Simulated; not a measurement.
# V_F in LiF: formation energy and charge states

An F vacancy (V_F) in LiF (Fm3̄m), in a supercell of 54 atoms. The total energies were computed with r²SCAN, at geometries from PBEsol. Formation energies are given with chemical potentials of the pure elements. For F this is the F-rich limit, where the defect costs the most; under Li-rich conditions every energy is 6.33 eV lower. The solid line is the lowest formation energy, dotted lines continue each charge state, and the slope is the charge.

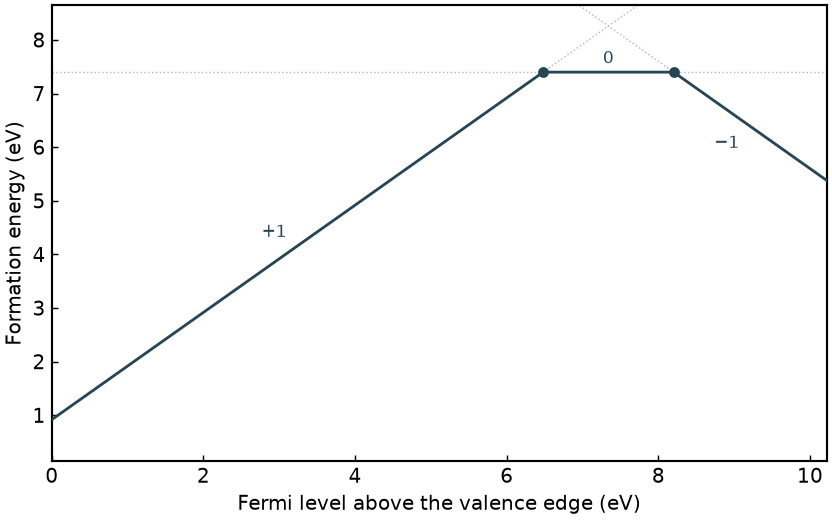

As the Fermi level rises through the gap, the lowest state goes +1 → 0 → −1. The transition levels are ε(+1/0) = 6.48 eV and ε(0/−1) = 8.20 eV above the valence edge.

Charge states from +1 to −1 were run. The corrections for finite cell size reach 0.50 eV. The gap is 10.22 eV in r²SCAN, as a rule still less than the measured one.

Wall times in the study that this comes from, which may hold more runs than are used here, all on 4 threads of Arm Neoverse V1, shared host:

| run | level | formula | atoms | charge | k-mesh | cutoff | wall time |
| --- | --- | --- | --- | --- | --- | --- | --- |
| SCF | r2SCAN | Li27F26 | 53 | -1 | 1×1×1 | 500 eV | 12 s |
| SCF | r2SCAN, spin-polarised | Li27F26 | 53 | 0 | 1×1×1 | 500 eV | 36 s |
| SCF | r2SCAN | Li27F26 | 53 | +1 | 1×1×1 | 500 eV | 12 s |
| SCF | r2SCAN | LiF | 54 | 0 | 1×1×1 | 500 eV | 11 s |
| SCF and bands | r2SCAN | LiF | 2 | 0 | 12×12×12 | 500 eV | 1.3 s |
| place-levels (post-processing) | r2SCAN | Li27F26 | 53 | 0 | – | – | 0.22 s |

Each time is that of one step. Some steps read the files of earlier runs, which need not all be listed here.
